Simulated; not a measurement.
# How the atoms sit in TiAu₄

TiAu₄, tetragonal, space group I4/m (No. 87), with a = 6.534 Å and c = 3.971 Å. Cell and atoms were relaxed with r²SCAN.

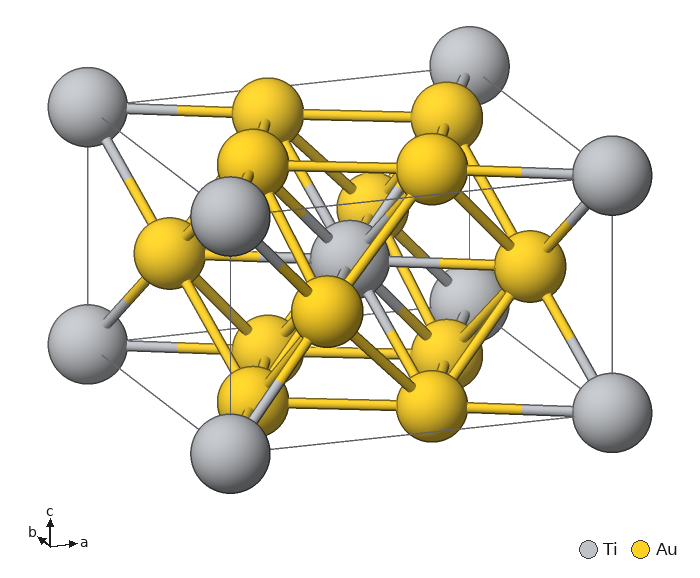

The frame is the conventional cell.

Each Ti has twelve Au neighbours, 2.84–2.91 Å away, at the corners of a cuboctahedron. Around each Au lie nine Au and three Ti, at the corners of a distorted cuboctahedron, 2.80–3.03 Å away.

The conventional cell holds 2 formula units in 169.5 Å³, which makes a density of 16.37 g/cm³. The run says nothing on whether this crystal structure is the stable one.

The run (cell relaxation, r2SCAN, TiAu4, 5 atoms, k-mesh 10×10×10, cutoff 500 eV) took 2.2 min on 4 threads of Arm Neoverse V1, shared host.
